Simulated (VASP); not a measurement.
# Bands of ZnS along high-symmetry lines, by element

Sphalerite (ZnS), cubic, space group F4̄3m (No. 216), with a = 5.381 Å. Computed with TB-mBJ in VASP (7 × 7 × 7 k-points). The size of the dots shows how much of each state lies on each element, as shares of the weight projected on atoms.

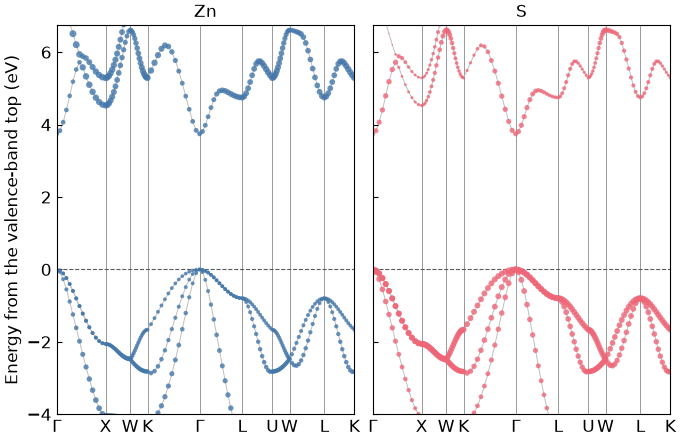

At the valence-band top, at Γ, 73 % of the weight lies on S and 27 % on Zn. At the conduction-band bottom, at Γ, 51 % of the weight lies on S and 49 % on Zn. Both band edges lie at Γ on this path. The smallest gap on the path, 3.75 eV, is a vertical one to within 0.01 eV.

Run time: 1.7 min on 2 MPI ranks of AMD EPYC 7R43 (Zen 3), shared host (VASP, SCF and bands, TB-mBJ, ZnS, 2 atoms, k-mesh 7×7×7, cutoff 400 eV).
